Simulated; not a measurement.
# PbS (Fm-3m): birefringence under uniaxial strain

Cubic PbS (Fm-3m) is strained along the cube axis z = [001] with x and y held fixed, and the static electronic response is computed along x and z.

It takes space group Fm-3m (No. 225, cubic). The conventional cell has a = 5.931 Å, b = 5.931 Å, c = 5.931 Å, α = 90.00°, β = 90.00°, γ = 90.00°. Around Pb on site a lie 6 S at 2.97 Å. S on site b has 6 Pb at 2.97 Å as nearest neighbours.

Method: PBE, independent particles, k-mesh 8×8×8 with interpolation inside its cells, Gaussian parameter 0.1 eV.

Launch of the response step: `dft run input.yaml --threads 4 --pin off --max-ram 8192MiB --backend cpu --events-out ev --progress --plain --runs-dir out`. The series took 38 s in all, on 4 threads of AMD EPYC 9R14 (Zen 4), on a shared host.

```
strain along z (%)  ε∞ along x  ε∞ along z  ε_z − ε_x
              -2.0     18.7656     19.5354    +0.7698
              -1.0     18.2331     18.6182    +0.3852
              +0.0     17.8678     17.8678    +0.0000
              +1.0           ?           ?          ?
              +2.0     17.3944     16.6461    -0.7483
              +3.0     17.2355     16.1269    -1.1086
```

To first order the splitting is linear in the strain, ε_z − ε_x = −ε² (p₁₁ − p₁₂) · strain.

Working, on the rows shown:

| x = strain | y = ε_z − ε_x |
| --- | --- |
| -0.02 | 0.7698 |
| -0.01 | 0.3852 |
| 0 | 0 |
| 0.02 | -0.7483 |
| 0.03 | -1.1086 |

Means: x̄ = 0.004, ȳ = -0.14038. Σ(x − x̄)(y − ȳ) = -0.06466, Σ(x − x̄)² = 0.00172. Slope = -0.06466 / 0.00172 = -37.6; intercept = ȳ − slope · x̄ = 0.010002. The line misses the rows shown by at most 0.01.

Problem. What does the fit predict for the withheld row, and how well does it do?

Solution. At x = 0.01 the line gives y = -0.36595. The run gave -0.3788, so the interpolation is off by 0.013, 0.7 % of the range in the table.

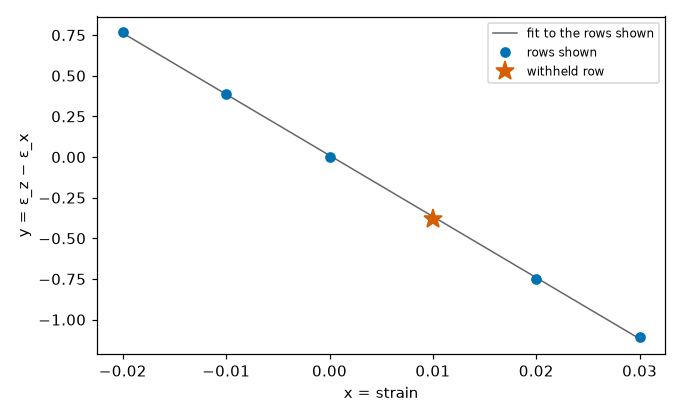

Between the rows on either side of x = 0 the slope is (-0.3788 − 0.3852) / (0.01 − (-0.01)) = -38.2. So p₁₁ − p₁₂ = +38.20 / 17.87² = +0.120, and 1 % of strain gives n_z − n_x = -0.0452. These are long-wavelength values at fixed fractional positions; over small gaps they hang strongly on the gap. The cell comes from an older database entry, whose edges can be off by a per cent or so. Excitons are left out and so are local fields. Spin-orbit coupling is left out.

[Logs are printed without paths, hosts, clocks, repeated set-up lines and the standing remarks that a program may print on its own settings, such as how far it seeks lower states.]
